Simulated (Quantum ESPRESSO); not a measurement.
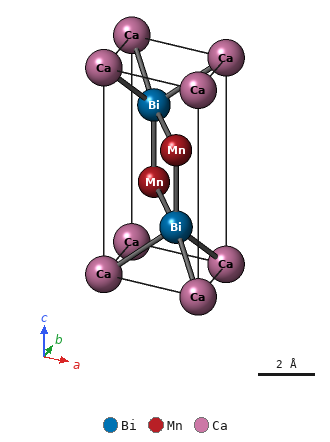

The structure (ball-and-stick view of the cell of the calculation, seen slightly off an axis).

Run report: CaMn₂Bi₂, band-structure run (part 1 of 2)

System: CaMn₂Bi₂ (P-3m1, 5 atoms in the cell).
Method: Kohn-Sham DFT of a periodic cell, PBEsol, PseudoDojo 0.4.1 SR PBEsol standard, spin-polarised (Quantum ESPRESSO 7.5).

The structure derives from a Materials Project entry.

What the program printed
```
This program is part of the open-source Quantum ESPRESSO suite
     for quantum simulation of materials; please cite
         "P. Giannozzi et al., J. Phys.:Condens. Matter 21 395502 (2009);
         "P. Giannozzi et al., J. Phys.:Condens. Matter 29 465901 (2017);
         "P. Giannozzi et al., J. Chem. Phys. 152 154105 (2020);
          URL
     in publications or presentations arising from this work. More details at

     Message from routine setup:
     using ibrav=0 with symmetry is DISCOURAGED, use correct ibrav instead

     K-points division:     npool     =       2
     Subspace diagonalization in iterative solution of the eigenvalue problem:
     a serial algorithm will be used

     G-vector sticks info
     --------------------
     sticks:   dense  smooth     PW     G-vecs:    dense   smooth      PW
     Sum        2029    2029    559               122827   122827   17813

     Using Slab Decomposition

     bravais-lattice index     =            0
     lattice parameter (alat)  =       8.0000  a.u.
     unit-cell volume          =     966.7670 (a.u.)^3
     number of atoms/cell      =            5
     number of atomic types    =            3
     number of electrons       =        70.00
     number of Kohn-Sham states=           49
     kinetic-energy cutoff     =      96.0000  Ry
     charge density cutoff     =     384.0000  Ry
     scf convergence threshold =      1.0E-09
     mixing beta               =       0.3000
     number of iterations used =            8  plain     mixing
     Exchange-correlation= PBESOL
                           (   1   4  10   8   0   0   0)

     celldm(1)=   8.000000  celldm(2)=   0.000000  celldm(3)=   0.000000
     celldm(4)=   0.000000  celldm(5)=   0.000000  celldm(6)=   0.000000

     crystal axes: (cart. coord. in units of alat)
               a(1) = (   1.092824   0.000000   0.000000 )
               a(2) = (  -0.546412   0.946414   0.000000 )
               a(3) = (   0.000000   0.000000   1.825663 )

     reciprocal axes: (cart. coord. in units 2 pi/alat)
               b(1) = (  0.915060  0.528310 -0.000000 )
               b(2) = (  0.000000  1.056620  0.000000 )
               b(3) = (  0.000000 -0.000000  0.547746 )

     PseudoPot. # 1 for Bi read from file:
     Bi.upf
     Pseudo is Norm-conserving + core correction, Zval = 15.0
     Generated using ONCVPSP code by D. R. Hamann
     Using radial grid of 1472 points,  6 beta functions with:
                l(1) =   0
                l(2) =   0
                l(3) =   1
                l(4) =   1
                l(5) =   2
                l(6) =   2

     PseudoPot. # 2 for Mn read from file:
     Mn.upf
     Pseudo is Norm-conserving + core correction, Zval = 15.0
     Generated using ONCVPSP code by D. R. Hamann
     Using radial grid of 1448 points,  6 beta functions with:
                l(1) =   0
                l(2) =   0
                l(3) =   1
                l(4) =   1
                l(5) =   2
                l(6) =   2

     PseudoPot. # 3 for Ca read from file:
     Ca.upf
     Pseudo is Norm-conserving + core correction, Zval = 10.0
     Generated using ONCVPSP code by D. R. Hamann
     Using radial grid of 1746 points,  6 beta functions with:
                l(1) =   0
                l(2) =   0
                l(3) =   1
                l(4) =   1
                l(5) =   2
                l(6) =   2

     atomic species   valence    mass     pseudopotential
     Bi               15.00   208.98040     Bi( 1.00)
     Mn               15.00    54.93800     Mn( 1.00)
     Ca               10.00    40.07800     Ca( 1.00)

     Starting magnetic structure
     atomic species   magnetization
     Bi              0.000
     Mn              0.267
     Ca              0.000

     12 Sym. Ops., with inversion, found

   Cartesian axes

     site n.     atom                  positions (alat units)
         1        Bi     tau(   1) = (  -0.0000000   0.6309424   1.3714213  )
         2        Bi     tau(   2) = (   0.5464122   0.3154712   0.4542413  )
         3        Mn     tau(   3) = (  -0.0000000   0.6309424   0.6924099  )
         4        Mn     tau(   4) = (   0.5464122   0.3154712   1.1332526  )
         5        Ca     tau(   5) = (   0.0000000   0.0000000   0.0000000  )

     number of k points=    17  Fermi-Dirac smearing, width (Ry)=  0.0037
                       cart. coord. in units 2pi/alat
        k(    1) = (   0.0000000   0.0000000   0.0000000), wk =   0.0092593
        k(    2) = (   0.0000000   0.0000000   0.1825821), wk =   0.0185185
        k(    3) = (   0.0000000   0.1761034   0.0000000), wk =   0.0555556
        k(    4) = (   0.0000000   0.1761034   0.1825821), wk =   0.0555556
        k(    5) = (   0.0000000   0.3522068   0.0000000), wk =   0.0555556
        k(    6) = (   0.0000000   0.3522068   0.1825821), wk =   0.0555556
        k(    7) = (   0.0000000  -0.5283102   0.0000000), wk =   0.0277778
        k(    8) = (   0.0000000  -0.5283102   0.1825821), wk =   0.0555556
        k(    9) = (   0.1525100   0.2641551   0.0000000), wk =   0.0555556
        k(   10) = (   0.1525100   0.2641551   0.1825821), wk =   0.1111111
        k(   11) = (   0.1525100   0.4402585   0.0000000), wk =   0.1111111
        k(   12) = (   0.1525100   0.4402585   0.1825821), wk =   0.1111111
        k(   13) = (   0.3050201   0.5283102   0.0000000), wk =   0.0185185
        k(   14) = (   0.3050201   0.5283102   0.1825821), wk =   0.0370370
        k(   15) = (   0.0000000   0.1761034  -0.1825821), wk =   0.0555556
        k(   16) = (   0.0000000   0.3522068  -0.1825821), wk =   0.0555556
        k(   17) = (  -0.1525100   0.4402585  -0.1825821), wk =   0.1111111

     Dense  grid:   122827 G-vectors     FFT dimensions: (  60,  60,  96)

     Generating pointlists ...
     new r_m :   0.2782 (alat units)  2.2255 (a.u.) for type    1
     new r_m :   0.2782 (alat units)  2.2255 (a.u.) for type    2
     new r_m :   0.3207 (alat units)  2.5656 (a.u.) for type    3

     Initial potential from superposition of free atoms

     starting charge      69.9928, renormalised to      70.0000
     Starting wfcs are   43 randomized atomic wfcs +    6 random wfcs

     Self-consistent Calculation

     iteration #  1     ecut=    96.00 Ry     beta= 0.30
     Davidson diagonalization with overlap
     ethr =  1.00E-02,  avg # of iterations =  8.1

     Threshold (ethr) on eigenvalues was too large:
     Diagonalizing with lowered threshold

     Davidson diagonalization with overlap
     ethr =  7.84E-04,  avg # of iterations =  1.6

     total energy              =    -839.88821946 Ry
     estimated scf accuracy    <       0.53602751 Ry

     total magnetization       =     7.46 Bohr mag/cell
     absolute magnetization    =     7.75 Bohr mag/cell

     iteration #  2     ecut=    96.00 Ry     beta= 0.30
     Davidson diagonalization with overlap
     ethr =  7.66E-04,  avg # of iterations =  3.8

     total energy              =    -839.97578770 Ry
     estimated scf accuracy    <       1.25203489 Ry

     total magnetization       =     9.27 Bohr mag/cell
     absolute magnetization    =     9.35 Bohr mag/cell

     iteration #  3     ecut=    96.00 Ry     beta= 0.30
     Davidson diagonalization with overlap
     ethr =  7.66E-04,  avg # of iterations =  1.9

     total energy              =    -840.08243064 Ry
     estimated scf accuracy    <       0.05581095 Ry

     total magnetization       =     9.01 Bohr mag/cell
     absolute magnetization    =     9.06 Bohr mag/cell

     iteration #  4     ecut=    96.00 Ry     beta= 0.30
     Davidson diagonalization with overlap
     ethr =  7.97E-05,  avg # of iterations =  3.4

     total energy              =    -840.09808359 Ry
     estimated scf accuracy    <       0.02005189 Ry

     total magnetization       =     8.97 Bohr mag/cell
     absolute magnetization    =     9.04 Bohr mag/cell

     iteration #  5     ecut=    96.00 Ry     beta= 0.30
     Davidson diagonalization with overlap
     ethr =  2.86E-05,  avg # of iterations =  2.6

     total energy              =    -840.10128086 Ry
     estimated scf accuracy    <       0.00260565 Ry

     total magnetization       =     9.07 Bohr mag/cell
     absolute magnetization    =     9.17 Bohr mag/cell

     iteration #  6     ecut=    96.00 Ry     beta= 0.30
     Davidson diagonalization with overlap
     ethr =  3.72E-06,  avg # of iterations =  4.6

     total energy              =    -840.10221232 Ry
     estimated scf accuracy    <       0.00059080 Ry

     total magnetization       =     9.20 Bohr mag/cell
     absolute magnetization    =     9.29 Bohr mag/cell

     iteration #  7     ecut=    96.00 Ry     beta= 0.30
     Davidson diagonalization with overlap
     ethr =  8.44E-07,  avg # of iterations =  2.1

     total energy              =    -840.10223115 Ry
     estimated scf accuracy    <       0.00070525 Ry

     total magnetization       =     9.24 Bohr mag/cell
     absolute magnetization    =     9.34 Bohr mag/cell

     iteration #  8     ecut=    96.00 Ry     beta= 0.30
     Davidson diagonalization with overlap
     ethr =  8.44E-07,  avg # of iterations =  1.8

     total energy              =    -840.10230928 Ry
     estimated scf accuracy    <       0.00003585 Ry

     total magnetization       =     9.24 Bohr mag/cell
     absolute magnetization    =     9.33 Bohr mag/cell

     iteration #  9     ecut=    96.00 Ry     beta= 0.30
     Davidson diagonalization with overlap
     ethr =  5.12E-08,  avg # of iterations =  1.9

     total energy              =    -840.10231453 Ry
     estimated scf accuracy    <       0.00003151 Ry

     total magnetization       =     9.24 Bohr mag/cell
     absolute magnetization    =     9.34 Bohr mag/cell

     iteration # 10     ecut=    96.00 Ry     beta= 0.30
     Davidson diagonalization with overlap
     ethr =  4.50E-08,  avg # of iterations =  1.8

     total energy              =    -840.10231757 Ry
     estimated scf accuracy    <       0.00000393 Ry

     total magnetization       =     9.25 Bohr mag/cell
     absolute magnetization    =     9.34 Bohr mag/cell

     iteration # 11     ecut=    96.00 Ry     beta= 0.30
     Davidson diagonalization with overlap
     ethr =  5.62E-09,  avg # of iterations =  3.0

     total energy              =    -840.10231877 Ry
     estimated scf accuracy    <       0.00000012 Ry

     total magnetization       =     9.25 Bohr mag/cell
     absolute magnetization    =     9.34 Bohr mag/cell

     iteration # 12     ecut=    96.00 Ry     beta= 0.30
     Davidson diagonalization with overlap
     ethr =  1.77E-10,  avg # of iterations =  3.2

     total energy              =    -840.10231881 Ry
     estimated scf accuracy    <       0.00000001 Ry

     total magnetization       =     9.25 Bohr mag/cell
     absolute magnetization    =     9.34 Bohr mag/cell

     iteration # 13     ecut=    96.00 Ry     beta= 0.30
     Davidson diagonalization with overlap
     ethr =  1.72E-11,  avg # of iterations =  3.1

     total energy              =    -840.10231882 Ry
     estimated scf accuracy    <          8.6E-09 Ry

     total magnetization       =     9.25 Bohr mag/cell
     absolute magnetization    =     9.34 Bohr mag/cell

     iteration # 14     ecut=    96.00 Ry     beta= 0.30
     Davidson diagonalization with overlap
     ethr =  1.23E-11,  avg # of iterations =  2.1

     Magnetic moment per site  (integrated on atomic sphere of radius R)
     atom   1 (R=0.278)  charge= 12.4172  magn= -0.0028
     atom   2 (R=0.278)  charge= 12.4172  magn= -0.0028
     atom   3 (R=0.278)  charge= 13.5951  magn=  4.2144
     atom   4 (R=0.278)  charge= 13.5951  magn=  4.2144
     atom   5 (R=0.321)  charge=  8.5637  magn=  0.0730

     End of self-consistent calculation

 ------ SPIN UP ------------

          k = 0.0000 0.0000 0.0000 ( 15411 PWs)   bands (ev):

   -72.2313 -72.2294 -41.2458 -41.2458 -41.2376 -41.2376 -41.2275 -41.2197
   -32.3029 -13.4321 -13.4321 -13.3972 -13.0876 -13.0876 -13.0715 -13.0655
   -13.0444 -13.0444 -13.0436 -13.0436 -13.0313 -13.0313  -2.2741  -1.5770
     4.5206   5.4257   5.4257   5.4943   5.4943   5.5196   6.0244   6.0244
     6.3083   6.3844   6.3844   8.8425   8.8425   9.6967   9.8277  10.3088
    10.3088  10.7116  11.2069  11.6150  11.6150  12.3374  12.3374  13.6245
    13.6245

          k = 0.0000 0.0000 0.1826 ( 15388 PWs)   bands (ev):

   -72.2313 -72.2294 -41.2458 -41.2458 -41.2376 -41.2376 -41.2275 -41.2197
   -32.3029 -13.4323 -13.4323 -13.3971 -13.0862 -13.0862 -13.0720 -13.0651
   -13.0441 -13.0441 -13.0434 -13.0434 -13.0331 -13.0331  -2.1291  -1.7663
     4.7862   5.3910   5.3910   5.5105   5.5105   5.5585   6.0526   6.0526
     6.3016   6.3758   6.3758   8.3231   9.0780   9.0780   9.7994   9.7994
    10.3531  10.9016  11.6497  11.6497  12.2124  12.8790  12.8790  13.6834
    13.6835

          k = 0.0000 0.1761 0.0000 ( 15405 PWs)   bands (ev):

   -72.2312 -72.2296 -41.2461 -41.2457 -41.2385 -41.2374 -41.2265 -41.2199
   -32.3027 -13.4332 -13.4294 -13.4061 -13.0861 -13.0795 -13.0704 -13.0619
   -13.0517 -13.0479 -13.0412 -13.0401 -13.0370 -13.0290  -2.1325  -1.5184
     4.7015   5.2963   5.3802   5.4522   5.5878   5.6215   5.9859   6.0122
     6.2510   6.3623   6.4024   7.6540   8.3282   8.5704   9.6342   9.7191
    10.7830  11.0921  11.7250  12.0547  12.2583  12.4107  12.6713  13.5761
    14.3988

          k = 0.0000 0.1761 0.1826 ( 15368 PWs)   bands (ev):

   -72.2312 -72.2296 -41.2461 -41.2457 -41.2385 -41.2374 -41.2265 -41.2199
   -32.3027 -13.4333 -13.4293 -13.4060 -13.0846 -13.0790 -13.0706 -13.0621
   -13.0526 -13.0476 -13.0415 -13.0407 -13.0360 -13.0301  -2.0019  -1.6817
     4.8474   5.0917   5.4255   5.5073   5.5945   5.7321   6.0112   6.0243
     6.2332   6.3588   6.4756   7.9045   8.0402   8.8880   8.8899   9.1976
    10.9890  11.2865  12.0721  12.1034  12.2083  12.6031  13.0547  13.9459
    14.0229

          k = 0.0000 0.3522 0.0000 ( 15346 PWs)   bands (ev):

   -72.2309 -72.2298 -41.2464 -41.2454 -41.2403 -41.2370 -41.2246 -41.2205
   -32.3022 -13.4353 -13.4317 -13.4134 -13.0830 -13.0775 -13.0696 -13.0677
   -13.0497 -13.0483 -13.0438 -13.0375 -13.0331 -13.0255  -1.7965  -1.4150
     4.8046   5.0349   5.3565   5.5615   5.7338   5.7433   5.9430   6.0205
     6.2127   6.3143   6.3238   6.7323   7.2218   7.9744   8.5019   9.1267
    10.7219  11.3019  12.2786  12.3157  12.4997  12.8419  13.1432  13.8006
    14.2404

          k = 0.0000 0.3522 0.1826 ( 15352 PWs)   bands (ev):

   -72.2309 -72.2298 -41.2464 -41.2454 -41.2403 -41.2370 -41.2246 -41.2205
   -32.3022 -13.4353 -13.4318 -13.4133 -13.0829 -13.0771 -13.0698 -13.0668
   -13.0496 -13.0490 -13.0424 -13.0388 -13.0349 -13.0244  -1.7044  -1.5155
     4.6316   4.8927   5.4793   5.5497   5.7273   5.8401   5.9584   5.9916
     6.1961   6.3168   6.4857   7.0050   7.2460   8.0436   8.4332   9.0125
    10.6396  11.2806  11.8683  12.3663  12.4415  12.8353  12.9484  13.4688
    14.6860

          k = 0.0000-0.5283 0.0000 ( 15342 PWs)   bands (ev):

   -72.2306 -72.2300 -41.2466 -41.2451 -41.2413 -41.2368 -41.2234 -41.2212
   -32.3020 -13.4382 -13.4364 -13.4103 -13.0902 -13.0813 -13.0668 -13.0668
   -13.0500 -13.0446 -13.0444 -13.0363 -13.0278 -13.0243  -1.5575  -1.4098
     4.6954   4.7356   5.4500   5.6761   5.7329   5.9232   5.9340   6.0016
     6.1319   6.2506   6.3430   6.7916   7.0061   7.6299   7.6930   8.9308
    10.5049  11.5999  11.9246  12.5791  12.5945  12.9200  13.4529  13.6562
    14.2089

          k = 0.0000-0.5283 0.1826 ( 15352 PWs)   bands (ev):

   -72.2306 -72.2300 -41.2466 -41.2451 -41.2413 -41.2368 -41.2234 -41.2212
   -32.3020 -13.4384 -13.4362 -13.4103 -13.0889 -13.0831 -13.0678 -13.0657
   -13.0496 -13.0448 -13.0432 -13.0376 -13.0298 -13.0219  -1.5499  -1.4092
     4.3693   4.7779   5.4514   5.6714   5.7310   5.9231   5.9388   6.0177
     6.1415   6.3266   6.3462   6.7008   7.2097   7.6062   8.5189   9.0020
    10.6486  10.8280  11.5432  12.0722  12.4811  12.6244  12.7307  13.7447
    14.7936

          k = 0.1525 0.2642 0.0000 ( 15353 PWs)   bands (ev):

   -72.2310 -72.2297 -41.2464 -41.2454 -41.2400 -41.2370 -41.2251 -41.2203
   -32.3023 -13.4358 -13.4249 -13.4173 -13.0857 -13.0718 -13.0691 -13.0632
   -13.0546 -13.0494 -13.0430 -13.0382 -13.0357 -13.0268  -1.8923  -1.4352
     4.8605   5.1857   5.2684   5.5796   5.6711   5.6939   5.9160   6.0448
     6.2142   6.3152   6.4112   6.8874   7.3961   7.8659   8.6674   9.2880
    11.0630  11.7338  11.9496  12.1998  12.6952  13.0499  13.1769  13.2670
    13.8365

          k = 0.1525 0.2642 0.1826 ( 15349 PWs)   bands (ev):

   -72.2310 -72.2297 -41.2464 -41.2454 -41.2400 -41.2370 -41.2251 -41.2203
   -32.3023 -13.4357 -13.4248 -13.4173 -13.0866 -13.0704 -13.0690 -13.0622
   -13.0557 -13.0505 -13.0424 -13.0394 -13.0350 -13.0262  -1.7981  -1.5426
     4.7628   4.8977   5.5086   5.6055   5.6743   5.7152   5.9426   6.0312
     6.2147   6.3100   6.5980   7.0324   7.5376   7.9403   8.6408   8.9101
    11.0530  11.6671  11.7218  12.1733  12.4361  12.7644  13.1748  13.7284
    14.3278

          k = 0.1525 0.4403 0.0000 ( 15344 PWs)   bands (ev):

   -72.2306 -72.2300 -41.2468 -41.2447 -41.2416 -41.2367 -41.2234 -41.2211
   -32.3020 -13.4376 -13.4310 -13.4174 -13.0877 -13.0769 -13.0684 -13.0658
   -13.0541 -13.0439 -13.0418 -13.0361 -13.0307 -13.0262  -1.5843  -1.3860
     4.8017   4.9396   5.4084   5.6100   5.7361   5.8077   5.8930   6.0851
     6.1998   6.2751   6.3321   6.7335   6.8847   7.0741   7.9390   8.6611
    11.4750  11.7025  11.8738  12.3262  12.6050  12.7843  13.3437  13.9763
    14.8067

          k = 0.1525 0.4403 0.1826 ( 15350 PWs)   bands (ev):

   -72.2306 -72.2300 -41.2468 -41.2447 -41.2416 -41.2367 -41.2234 -41.2211
   -32.3020 -13.4376 -13.4310 -13.4174 -13.0873 -13.0756 -13.0677 -13.0660
   -13.0549 -13.0426 -13.0423 -13.0376 -13.0319 -13.0255  -1.5394  -1.4270
     4.5753   4.8241   5.5206   5.5576   5.7340   5.8706   5.9170   6.0236
     6.1737   6.2785   6.3855   6.7103   7.0600   7.4354   8.2564   8.5041
    11.1393  11.5008  11.8522  12.4909  12.5736  12.7107  13.1668  13.5948
    14.0414

          k = 0.3050 0.5283 0.0000 ( 15360 PWs)   bands (ev):

   -72.2303 -72.2303 -41.2471 -41.2433 -41.2433 -41.2365 -41.2221 -41.2221
   -32.3019 -13.4351 -13.4270 -13.4270 -13.0866 -13.0726 -13.0726 -13.0614
   -13.0614 -13.0436 -13.0395 -13.0313 -13.0313 -13.0288  -1.4223  -1.4223
     4.9849   4.9849   5.4319   5.5016   5.8016   5.8016   5.8769   5.9479
     6.2063   6.2063   6.2731   6.5094   6.5094   7.4815   7.4815   8.3143
    11.2794  12.0368  12.0368  12.4317  12.4456  12.4456  14.8647  14.8648
    15.4101

          k = 0.3050 0.5283 0.1826 ( 15351 PWs)   bands (ev):
```

The PBEsol band structure behind this (5 atoms in its input) took 23 min of wall time on 2 MPI ranks of Arm Neoverse V1. The host was shared, so the time is rough.
